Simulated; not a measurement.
# Ga2HgTe4: a trial structure relaxed, part 2 of 3

Where does Ga2HgTe4 go from the start given, structure listed in a database for this formula (I-4, No. 82)?

DFT PBE, scalar-relativistic, plane waves, PAW. The steps go on from the part before.

## (3) The relaxation

input.yaml reads:

```yaml
crystal:
  lattice:
    - [-3.101608405, 3.101608405, 5.9589573491]
    - [3.101608405, -3.101608405, 5.9589573491]
    - [3.101608405, 3.101608405, -5.9589573491]
  atoms:
    - { symbol: Ga, position: [0.5, 0.5, 0.0] }
    - { symbol: Ga, position: [0.25, 0.75, 0.5] }
    - { symbol: Hg, position: [0.0, 0.0, 0.0] }
    - { symbol: Te, position: [0.6079412, 0.13692406, 0.02047812] }
    - { symbol: Te, position: [0.86307594, 0.88355406, 0.47101714] }
    - { symbol: Te, position: [0.41253692, 0.3920588, 0.52898286] }
    - { symbol: Te, position: [0.11644594, 0.58746308, 0.97952188] }
basis:
  ecutwfc: 420
kpoints:
  mp_grid: { grid: [6, 6, 6] }
hamiltonian:
  xc: pbe
scf:
  occupations: { method: gaussian, width: 0.02 }
output:
  forces: true
  stress: true
  eigenvalues: true
  write_density: true
  write_potential: true
  elf: true
  volumetric_format: npy
relax:
  adjacent_minimum: "off"
  f_tol: 0.01
  max_steps: 80
  cell: { stress_tol: 0.05 }
```

Run with:

```bash
> dft run input.yaml --threads 1 --pin off --max-ram 2560MiB --backend cpu --events-out ev --progress --plain --runs-dir out
```

The log of the run:

```text
Warning: RAYON_NUM_THREADS=1 ignored (pool sized by the plan → 1); use --threads N
Engine: dft, aarch64-unknown-linux-gnu
Pseudopotentials: kind: paw
Pseudopotential: Ga, paw, valence charge 13, recommended cutoff 420 eV (normal), Ga.paw
Pseudopotential: Hg, paw, valence charge 20, recommended cutoff 420 eV (normal), Hg.paw
Pseudopotential: Te, paw, valence charge 16, recommended cutoff 420 eV (normal), Te.paw
Functional definition: PBE
  parameter kappa = 0.804
  parameter beta = 0.06672455060314922
  exchange = pbe_x(kappa = kappa, mu = beta*pi^2/3)
  correlation = pbe_c(beta = beta)
Crystal: 7 atoms, lattice volume = 229.300 Å³
Basis set: ecut = 420 eV, 4531 PW (Γ), exchange–correlation on 100×100×100 points (8 copies of the dense FFT grid, shifted against one another)
Bands: 66, of which v1, the nominal top of the filled ones, is band 55 counted from 1 (54 counted from 0)
Symmetry: 4 space group operations
Space group: I-4 (ITA 82), of the structure as read, at distance tolerance 6.1e-5 Å
k-points: 36 of 216 (time reversal used)
Non-local potential: Ga, projectors of the file, l = 0: 2, l = 1: 2, l = 2: 3, l = 3: 1
Non-local potential: Hg, projectors of the file, l = 0: 3, l = 1: 2, l = 2: 2, l = 3: 1
Non-local potential: Te, projectors of the file, l = 0: 2, l = 1: 2, l = 2: 2, l = 3: 2
PAW form: soft (Blöchl's): semilocal exchange-correlation on the pseudo side does not see the compensation charge
PAW one-centre angular grid: Ga, 590 points (default); XC on 64 Gauss nodes
PAW one-centre angular grid: Hg, 590 points (default); XC on 64 Gauss nodes
PAW one-centre angular grid: Te, 590 points (default); XC on 64 Gauss nodes
Initial density: superposition of atomic densities (neutral atoms: chi_scale 0, normalization atom), corrected by the library's trained network
Initial wavefunctions: pseudopotential atomic-orbital guess
Functional: x = pbe(κ = 0.804, μ = 0.2195149727645171), c = pbe(β = 0.06672455060314922)
SCF iter   1: F=—  HF=-49301.406565 eV  |F-HF|=—  |Δ(HF+E_count)|=         —  Δρ=8.03e-4  dr2=1.73e-3  ethr=1.77e-3  ⟨swp⟩=6.6  Hψ=8878  notcnv=0  defer=9
preconditioner: auto → Resta (q_TF=auto, 2.414 Å⁻¹)  ε∞=3.5  [insulator: Δε(μ)=0.758 eV  Ē_g=12.248 eV  σ=0.020 eV  W_gap=1.00  n_scr=60 (ndim 8)  ℏωp=19.3 eV  f_vac=0.101  D(μ)=0.00/eV (n_scr^D=0)  ε∞_Penn≈3.5]
SCF iter   2: F=—  HF=-49301.407690 eV  |F-HF|=—  |Δ(HF+E_count)|=   1.13e-3  Δρ=4.67e-4  dr2=4.81e-4  ethr=1.57e-6  ⟨swp⟩=3.4  Hψ=5878  notcnv=0  defer=157
SCF iter   3: F=—  HF=-49301.408087 eV  |F-HF|=—  |Δ(HF+E_count)|=   3.97e-4  Δρ=1.46e-4  dr2=5.89e-5  ethr=4.37e-7  ⟨swp⟩=2.0  Hψ=3330  notcnv=0  defer=157
SCF iter   4: F=—  HF=-49301.408095 eV  |F-HF|=—  |Δ(HF+E_count)|=   8.23e-6  Δρ=5.78e-5  dr2=1.53e-5  ethr=5.35e-8  ⟨swp⟩=2.0  Hψ=3330  notcnv=0  defer=157
SCF iter   5: F=—  HF=-49301.408103 eV  |F-HF|=—  |Δ(HF+E_count)|=   7.59e-6  Δρ=3.64e-5  dr2=3.14e-6  ethr=1.39e-8  ⟨swp⟩=2.0  Hψ=3330  notcnv=0  defer=157
SCF iter   6: F=—  HF=-49301.408104 eV  |F-HF|=—  |Δ(HF+E_count)|=   1.13e-6  Δρ=1.16e-5  dr2=3.75e-7  ethr=2.86e-9  ⟨swp⟩=2.0  Hψ=3330  notcnv=0  defer=157
SCF iter   7: F=-49301.408104 eV  HF=-49301.408104 eV  |F-HF|=2.39e-8  |Δ(HF+E_count)|=   4.89e-7  Δρ=2.31e-6  dr2=1.65e-8  ethr=9.09e-11  ⟨swp⟩=15.6  Hψ=17560  notcnv=0
SCF 1 converged in 7 iterations: F = -49301.408104 eV  dr2 = 1.65e-8
relax step   1: F+E_penalty+E_count = -49301.40810446 eV  Δ(F+E_penalty+E_count) = +0.000e0 eV  max|allowed force component| = 1.383e-1 eV/Å  Δτ_max = 0.0000 Å  P = +1.355 GPa  Ω = 229.300 Å³  (7 SCF iters, dr2 threshold 1.00e-7 eV, accepted)
Crystal: 7 atoms, lattice volume = 237.840 Å³
Basis set: ecut = 420 eV, 4669 PW (Γ), exchange–correlation on 100×100×100 points (8 copies of the dense FFT grid, shifted against one another)
Initial density: handed on by an earlier stage of this run
Initial wavefunctions: those handed on with the density
iter 1 solved again at ethr=1.62e-5 eV; its pass at ethr=3.10e-3 eV (dr2=1.78e-2 eV) is discarded
SCF iter   1: F=—  HF=-49301.426431 eV  |F-HF|=—  |Δ(HF+E_count)|=         —  Δρ=2.19e-3  dr2=1.86e-2  ethr=1.62e-5  ⟨swp⟩=3.2  Hψ=10394  notcnv=0
preconditioner: auto → Resta (q_TF=auto, 2.399 Å⁻¹)  ε∞=3.5  [insulator: Δε(μ)=0.601 eV  Ē_g=12.040 eV  σ=0.020 eV  W_gap=1.00  n_scr=60 (ndim 8)  ℏωp=19.0 eV  f_vac=0.111  D(μ)=0.00/eV (n_scr^D=0)  ε∞_Penn≈3.5]
SCF iter   2: F=—  HF=-49301.422598 eV  |F-HF|=—  |Δ(HF+E_count)|=   3.83e-3  Δρ=1.07e-3  dr2=3.21e-3  ethr=1.62e-5  ⟨swp⟩=2.8  Hψ=3456  notcnv=0
SCF iter   3: F=—  HF=-49301.422223 eV  |F-HF|=—  |Δ(HF+E_count)|=   3.75e-4  Δρ=3.40e-4  dr2=3.42e-4  ethr=2.92e-6  ⟨swp⟩=2.2  Hψ=2987  notcnv=0
SCF iter   4: F=—  HF=-49301.422257 eV  |F-HF|=—  |Δ(HF+E_count)|=   3.33e-5  Δρ=1.23e-4  dr2=3.80e-5  ethr=3.11e-7  ⟨swp⟩=2.0  Hψ=3492  notcnv=0
SCF iter   5: F=—  HF=-49301.422248 eV  |F-HF|=—  |Δ(HF+E_count)|=   8.83e-6  Δρ=5.10e-5  dr2=8.28e-6  ethr=3.45e-8  ⟨swp⟩=2.0  Hψ=3488  notcnv=0
SCF iter   6: F=—  HF=-49301.422256 eV  |F-HF|=—  |Δ(HF+E_count)|=   8.38e-6  Δρ=1.68e-5  dr2=8.48e-7  ethr=7.53e-9  ⟨swp⟩=2.0  Hψ=3492  notcnv=0
SCF iter   7: F=-49301.422258 eV  HF=-49301.422258 eV  |F-HF|=5.96e-8  |Δ(HF+E_count)|=   1.64e-6  Δρ=4.47e-6  dr2=5.45e-8  ethr=6.36e-10  ⟨swp⟩=12.4  Hψ=18501  notcnv=0
SCF 2 converged in 7 iterations: F = -49301.422258 eV  dr2 = 5.45e-8
relax step   2: F+E_penalty+E_count = -49301.42225793 eV  Δ(F+E_penalty+E_count) = -1.415e-2 eV  max|allowed force component| = 1.259e-1 eV/Å  Δτ_max = 0.0495 Å  P = -0.704 GPa  Ω = 237.840 Å³  energy of the carried Pulay correction = -1.588e-3 eV  (7 SCF iters, dr2 threshold 7.00e-7 eV, accepted)
Crystal: 7 atoms, lattice volume = 237.162 Å³
Basis set: ecut = 420 eV, 4661 PW (Γ), exchange–correlation on 100×100×100 points (8 copies of the dense FFT grid, shifted against one another)
iter 1 solved again at ethr=4.81e-6 eV; its pass at ethr=3.10e-3 eV (dr2=5.29e-3 eV) is discarded
SCF iter   1: F=—  HF=-49301.439797 eV  |F-HF|=—  |Δ(HF+E_count)|=         —  Δρ=1.48e-3  dr2=5.48e-3  ethr=4.81e-6  ⟨swp⟩=2.1  Hψ=9431  notcnv=0
preconditioner: auto → Resta (q_TF=auto, 2.400 Å⁻¹)  ε∞=3.5  [insulator: Δε(μ)=0.677 eV  Ē_g=12.106 eV  σ=0.020 eV  W_gap=1.00  n_scr=60 (ndim 8)  ℏωp=19.0 eV  f_vac=0.109  D(μ)=0.00/eV (n_scr^D=0)  ε∞_Penn≈3.5]
SCF iter   2: F=—  HF=-49301.438670 eV  |F-HF|=—  |Δ(HF+E_count)|=   1.13e-3  Δρ=7.73e-4  dr2=1.12e-3  ethr=4.81e-6  ⟨swp⟩=3.0  Hψ=4255  notcnv=0
SCF iter   3: F=—  HF=-49301.438523 eV  |F-HF|=—  |Δ(HF+E_count)|=   1.47e-4  Δρ=1.92e-4  dr2=8.48e-5  ethr=1.02e-6  ⟨swp⟩=2.0  Hψ=2846  notcnv=0
SCF iter   4: F=—  HF=-49301.438499 eV  |F-HF|=—  |Δ(HF+E_count)|=   2.37e-5  Δρ=4.59e-5  dr2=5.43e-6  ethr=7.71e-8  ⟨swp⟩=2.0  Hψ=3492  notcnv=0
SCF iter   5: F=—  HF=-49301.438501 eV  |F-HF|=—  |Δ(HF+E_count)|=   1.61e-6  Δρ=2.53e-5  dr2=1.40e-6  ethr=6.36e-10  ⟨swp⟩=12.7  Hψ=22341  notcnv=0
SCF iter   6: F=-49301.438501 eV  HF=-49301.438501 eV  |F-HF|=1.51e-7  |Δ(HF+E_count)|=   1.61e-7  Δρ=7.43e-6  dr2=1.78e-7  ethr=6.36e-10  ⟨swp⟩=10.8  Hψ=19532  notcnv=0
SCF 3 converged in 6 iterations: F = -49301.438501 eV  dr2 = 1.78e-7
relax step   3: F+E_penalty+E_count = -49301.43850094 eV  Δ(F+E_penalty+E_count) = -1.624e-2 eV  max|allowed force component| = 2.349e-2 eV/Å  Δτ_max = 0.0438 Å  P = -0.114 GPa  Ω = 237.162 Å³  energy of the carried Pulay correction = -1.464e-3 eV  (6 SCF iters, dr2 threshold 7.00e-7 eV, accepted)
[... 9 lines left out ...]
relax step   4: F+E_penalty+E_count = -49301.43882142 eV  Δ(F+E_penalty+E_count) = -3.205e-4 eV  max|allowed force component| = 1.539e-2 eV/Å  Δτ_max = 0.0021 Å  P = -0.100 GPa  Ω = 236.932 Å³  energy of the carried Pulay correction = -1.422e-3 eV  (5 SCF iters, dr2 threshold 3.45e-8 eV, accepted)
[... 11 lines left out ...]
relax step   5: F+E_penalty+E_count = -49301.43955258 eV  Δ(F+E_penalty+E_count) = -7.312e-4 eV  max|allowed force component| = 4.512e-3 eV/Å  Δτ_max = 0.0066 Å  P = -0.002 GPa  Ω = 235.850 Å³  energy of the carried Pulay correction = -1.223e-3 eV  (6 SCF iters, dr2 threshold 3.14e-8 eV, accepted)
Initial wavefunctions: pseudopotential atomic-orbital guess (no wavefunctions were taken with the density)
iter 1 solved again at ethr=2.80e-7 eV; its pass at ethr=3.10e-3 eV (dr2=3.08e-4 eV) is discarded
SCF iter   1: F=—  HF=-49301.431443 eV  |F-HF|=—  |Δ(HF+E_count)|=         —  Δρ=3.27e-4  dr2=7.38e-6  ethr=2.80e-7  ⟨swp⟩=4.0  Hψ=15610  notcnv=0
preconditioner: auto → Resta (q_TF=auto, 2.403 Å⁻¹)  ε∞=3.5  [insulator: Δε(μ)=0.674 eV  Ē_g=12.121 eV  σ=0.020 eV  W_gap=1.00  n_scr=60 (ndim 8)  ℏωp=19.0 eV  f_vac=0.107  D(μ)=0.00/eV (n_scr^D=0)  ε∞_Penn≈3.5]
SCF iter   2: F=—  HF=-49301.438398 eV  |F-HF|=—  |Δ(HF+E_count)|=   6.95e-3  Δρ=1.65e-4  dr2=1.67e-6  ethr=6.71e-9  ⟨swp⟩=2.1  Hψ=3497  notcnv=0
SCF iter   3: F=—  HF=-49301.440679 eV  |F-HF|=—  |Δ(HF+E_count)|=   2.28e-3  Δρ=2.66e-5  dr2=1.07e-7  ethr=1.52e-9  ⟨swp⟩=2.0  Hψ=3492  notcnv=0
SCF iter   4: F=—  HF=-49301.440737 eV  |F-HF|=—  |Δ(HF+E_count)|=   5.79e-5  Δρ=5.61e-6  dr2=2.62e-8  ethr=9.75e-11  ⟨swp⟩=2.0  Hψ=3492  notcnv=0
SCF iter   5: F=—  HF=-49301.440738 eV  |F-HF|=—  |Δ(HF+E_count)|=   1.48e-6  Δρ=2.06e-6  dr2=9.24e-9  ethr=2.38e-11  ⟨swp⟩=2.0  Hψ=3395  notcnv=0
SCF iter   6: F=—  HF=-49301.440739 eV  |F-HF|=—  |Δ(HF+E_count)|=   2.04e-7  Δρ=7.14e-7  dr2=2.59e-9  ethr=8.40e-12  ⟨swp⟩=2.0  Hψ=3492  notcnv=0
SCF iter   7: F=—  HF=-49301.440739 eV  |F-HF|=—  |Δ(HF+E_count)|=   1.07e-8  Δρ=1.29e-7  dr2=7.77e-11  ethr=2.35e-12  ⟨swp⟩=2.0  Hψ=3132  notcnv=0
SCF iter   8: F=-49301.440739 eV  HF=-49301.440739 eV  |F-HF|=0.00e0  |Δ(HF+E_count)|=  2.91e-10  Δρ=4.83e-8  dr2=4.35e-12  ethr=1.00e-12  ⟨swp⟩=7.0  Hψ=10737  notcnv=0
SCF 6 converged in 8 iterations: F = -49301.440739 eV  dr2 = 4.35e-12
relax step   6: F+E_penalty+E_count = -49301.44073864 eV  Δ(F+E_penalty+E_count) = -1.186e-3 eV  max|allowed force component| = 4.479e-3 eV/Å  Δτ_max = 0.0000 Å  P = -0.004 GPa  Ω = 235.850 Å³  stress off target by 1.97e-2 GPa  SCF on the basis re-selected at this cell (its energy is not comparable with the rows above)  (8 SCF iters)
basis re-selected at this cell: Δ(F+E_penalty+E_count) = -1.186e-3 eV, ΔP = -0.002 GPa vs the last step (what re-selecting the basis moved, of the pressure what is left beyond the Pulay correction that the steps carried, after the strain that the cell walked since its last selection, with what the two solves' SCF thresholds leave and, on support functions, any second-order correction that the steps lacked; it is no measure of the basis error at this ecutwfc). This SCF's stress stands 1.97e-2 GPa from its target on what of the cell is left free (relax.cell.stress_tol is 5.00e-2 GPa) and its largest allowed force component is 4.48e-3 eV/Å (relax.f_tol is 1.00e-2 eV/Å): within both
SCF converged after 8 iterations
Free energy (F): -49301.440739 eV
Harris-Foulkes:  -49301.440739 eV  (|F-HF|=0.00e0)
Internal energy: -49301.440739 eV  (E = F + TS)
E sigma→0 (E₀):  -49301.440739 eV
Fermi energy:    7.076260 eV
--- Per-component energies (eV) ---
  E_band       = -1820.402376
  E_kinetic    = 1552.154915
  E_local      = -13708.745873  (includes V_loc(G=0)·N_el)
  E_nonlocal   = -318.392646
  E_hartree    = 7115.172958
  E_xc         = -852.500595
  E_vxc        = -790.302860  (∫ρ·V_xc dr)
  E_paw        = -32572.552420  (= ΣΔE_a)
  E_vpaw       = -2785.461617  (= ΣTr[D̂ρ^β])
  E_aug_tail   = -0.000102  (compensation charges beyond the density's cutoff)
  E_ewald      = -10516.576976
  E_smearing   = -0.000000  (= −TS)
  E_closure    = -0.000000  (closes the sum)
  Σ components = -49301.440739   (vs F -49301.440739, Δ=0.00e0)
--- Forces (eV/Å), atoms counted from 1 ---
  atom   1  Ga     0.00000000     0.00000000     0.00000000
  atom   2  Ga     0.00000000    -0.00000000     0.00000000
  atom   3  Hg     0.00000000    -0.00000000     0.00000000
  atom   4  Te    -0.00055009    -0.00013507    -0.00447905
  atom   5  Te    -0.00013507     0.00055009     0.00447905
  atom   6  Te     0.00013507    -0.00055009     0.00447905
  atom   7  Te     0.00055009     0.00013507    -0.00447905
  max |Σ_I F_I| component: 1.97e-17 eV/Å
--- Stress (GPa, compression-positive) ---
       -0.016155      -0.000000      -0.000000
        0.000000      -0.016155      -0.000000
       -0.000000      -0.000000       0.019680
  P = ⅓ Tr σ = -0.0042 GPa (-0.042 kbar)
--- Band table (eV; the first three rows and the last of 36) ---
  k-point 0: bands = ["-107.6743", "-56.1364", "-56.1260", "-56.1260", "-29.5629", "-29.5626", "-29.5624", "-29.5624", "-29.5622", "-29.5617", "-29.5610", "-29.5610", "-29.4941", "-29.4935", "-29.4935", "-29.4935", "-29.4706", "-29.4698", "-29.4697", "-29.4697", "-29.4553", "-29.4543", "-29.4542", "-29.4542", "-8.0404", "-8.0204", "-8.0204", "-7.9764", "-7.9764", "-7.9747", "-7.9698", "-7.9643", "-7.9331", "-7.9304", "-4.9751", "-3.5889", "-3.5889", "-3.5201", "0.0451", "0.3346", "0.3658", "0.3658", "0.3875", "0.5900", "1.3965", "3.0291", "3.5549", "3.8210", "3.8210", "4.5391", "5.0078", "5.0078", "6.5567", "6.7396", "6.7396", "7.4125", "8.4102", "9.3288", "10.0910", "10.5908", "10.5908", "10.8060", "11.7908", "11.7908", "12.8433", "12.8672"]
  k-point 1: bands = ["-107.6743", "-56.1364", "-56.1260", "-56.1260", "-29.5628", "-29.5626", "-29.5624", "-29.5623", "-29.5620", "-29.5618", "-29.5611", "-29.5611", "-29.4941", "-29.4936", "-29.4935", "-29.4935", "-29.4706", "-29.4699", "-29.4698", "-29.4696", "-29.4552", "-29.4544", "-29.4543", "-29.4541", "-8.0417", "-8.0195", "-8.0184", "-7.9797", "-7.9786", "-7.9726", "-7.9696", "-7.9639", "-7.9331", "-7.9303", "-4.8522", "-3.6978", "-3.6699", "-3.5289", "0.1278", "0.2835", "0.3466", "0.3602", "0.3986", "0.6036", "1.4573", "2.8780", "3.6262", "3.7583", "4.1901", "4.4607", "5.1216", "5.2731", "5.6312", "6.3015", "6.6624", "8.3481", "8.6803", "9.5916", "9.8364", "10.6564", "10.8550", "11.1094", "11.3772", "11.8143", "12.4521", "13.0633"]
  k-point 2: bands = ["-107.6743", "-56.1364", "-56.1260", "-56.1260", "-29.5626", "-29.5625", "-29.5624", "-29.5622", "-29.5620", "-29.5618", "-29.5614", "-29.5613", "-29.4940", "-29.4936", "-29.4935", "-29.4934", "-29.4706", "-29.4700", "-29.4698", "-29.4695", "-29.4549", "-29.4545", "-29.4544", "-29.4541", "-8.0440", "-8.0175", "-8.0132", "-7.9860", "-7.9818", "-7.9707", "-7.9695", "-7.9634", "-7.9330", "-7.9300", "-4.5310", "-3.9089", "-3.8067", "-3.6236", "0.1881", "0.2760", "0.3507", "0.3607", "0.4106", "0.6963", "1.3164", "2.3982", "3.6160", "4.0713", "4.5615", "4.8527", "5.1475", "5.4259", "5.6386", "6.1078", "6.4501", "8.5107", "8.5962", "8.9920", "10.5587", "10.8684", "10.9578", "11.1520", "11.4615", "12.1353", "12.3818", "12.6100"]
  k-point 35: bands = ["-107.6743", "-56.1364", "-56.1260", "-56.1260", "-29.5631", "-29.5630", "-29.5623", "-29.5623", "-29.5621", "-29.5613", "-29.5610", "-29.5610", "-29.4942", "-29.4935", "-29.4935", "-29.4935", "-29.4708", "-29.4697", "-29.4697", "-29.4696", "-29.4556", "-29.4542", "-29.4542", "-29.4540", "-8.0368", "-8.0223", "-8.0223", "-7.9779", "-7.9739", "-7.9739", "-7.9732", "-7.9635", "-7.9327", "-7.9306", "-4.4454", "-4.2826", "-3.5998", "-3.5998", "0.0821", "0.2992", "0.3205", "0.3205", "0.3629", "0.9263", "1.3757", "2.9130", "4.2673", "4.2673", "4.3330", "5.0981", "5.2690", "5.4764", "5.4764", "5.8626", "5.8626", "7.8201", "8.2038", "8.7083", "9.2052", "9.2052", "9.9045", "10.6923", "11.8121", "12.6949", "12.6949", "13.3504"]
--- Relaxed structure (5 steps of the walk, 5 accepted, 1 SCFs on fresh bases) ---
  F+E_penalty+E_count = -49301.44073864 eV   max|allowed force component| = 4.479e-3 eV/Å   (the final SCF, on the basis selected at the relaxed cell)
  cell:  # Å, volume = 235.8495 Å³
    - [-3.1335435046093125, 3.1335435046093125, 6.004869174775327]
    - [3.1335435046093125, -3.1335435046093125, 6.004869174775327]
    - [3.1335435046093125, 3.1335435046093125, -6.004869174775327]
  atoms:
    - { symbol: Ga, position: [0.5, 0.5, 3.7649016347586884e-19] }
    - { symbol: Ga, position: [0.25000000000000006, 0.75, 0.5] }
    - { symbol: Hg, position: [1.6307455122239377e-19, 2.4297427003465966e-19, 2.396991564367902e-19] }
    - { symbol: Te, position: [0.6086375654984716, 0.13729780184278667, 0.0230630603896044] }
    - { symbol: Te, position: [0.8627021981572134, 0.8857652585468179, 0.47133976365568486] }
    - { symbol: Te, position: [0.4144254948911329, 0.3913624345015284, 0.5286602363443151] }
    - { symbol: Te, position: [0.11423474145318227, 0.5855745051088671, 0.9769369396103955] }
```

It took 6.8 min on 1 thread of Arm Neoverse V1, shared host; peak memory 0.73 GiB.

Relaxation path:

```
step  E - E(step 1) (eV/cell)  largest force component (eV/Å)  pressure (GPa)  volume (Å³)
   1                   0.0000                          0.1383            1.35       229.30
   2                  -0.0142                          0.1259           -0.70       237.84
   3                  -0.0304                          0.0235           -0.11       237.16
   4                  -0.0307                          0.0154           -0.10       236.93
   5                  -0.0314                          0.0045            0.00       235.85
   6                  -0.0326                          0.0045            0.00       235.85
```

Step 1 is the start. Step 6 repeats the geometry before it on a plane-wave basis chosen anew for that cell, so its energy need not be comparable with the rows above.

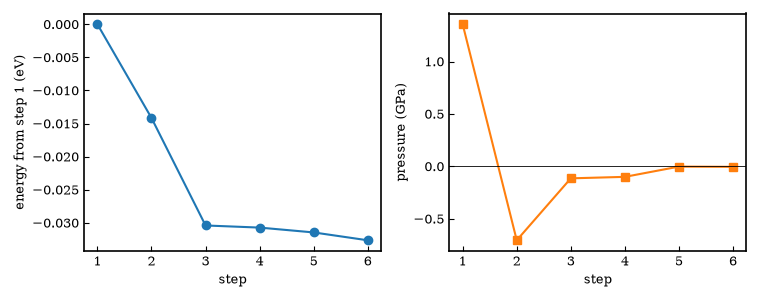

Energy and pressure along the relaxation.

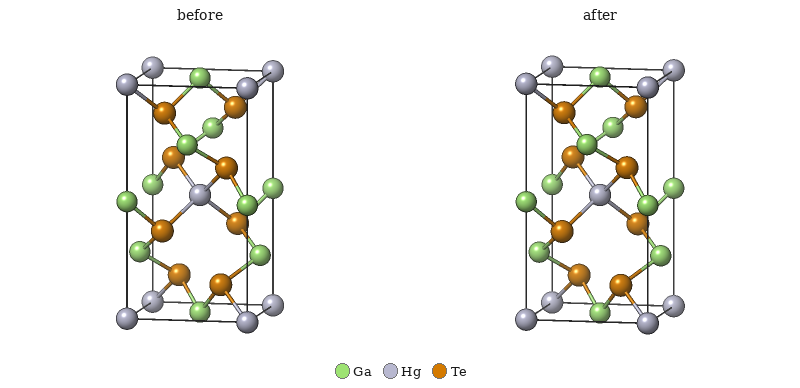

The structure before (left) and after (right) the relaxation, drawn at the same scale. The change is too small to see at this scale.

Lengths and angles in the start's conventional setting:

|  | before | after | change |
| --- | --- | --- | --- |
| a (Å) | 6.203 | 6.267 | +1.0 % |
| b (Å) | 6.203 | 6.267 | +1.0 % |
| c (Å) | 11.918 | 12.010 | +0.8 % |
| volume (Å³/atom) | 32.76 | 33.69 | +2.9 % |
| shortest distance (Å) | 2.641 | 2.673 | +1.2 % |
| space group (0.01 Å) | I-4 | I-4 | same |

The run keeps the 4 symmetry operations of the start, so it could not have lowered the symmetry.

The maps below are laid out on this run's own conventional cell (a, b, c = 6.267, 6.267, 12.010 Å).

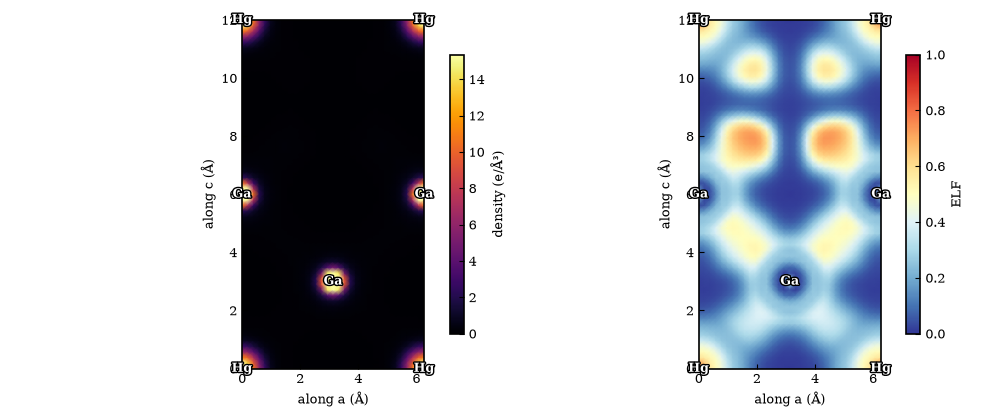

Density (left) and ELF (right) in a lattice plane of the grid's cell (edges 6.27 and 12.01 Å, at 0.000 of the third edge), which holds Ga and Hg. Only atoms in the plane are labelled; the density scale stops at 15.36 e/Å³. Both are smooth fields of the valence electrons: close to the nuclei they are not physical.

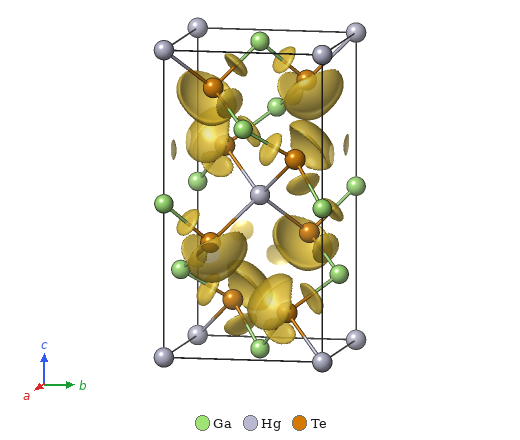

Surface of ELF = 0.67, drawn in one cell.

Outside the cores ELF peaks at 0.80 beside Te, off the lines to its neighbours, 1.4 Å from Te; 0.73 on the Te–Ga line, 1.3 Å from Te.

[end of part 2 of 3]
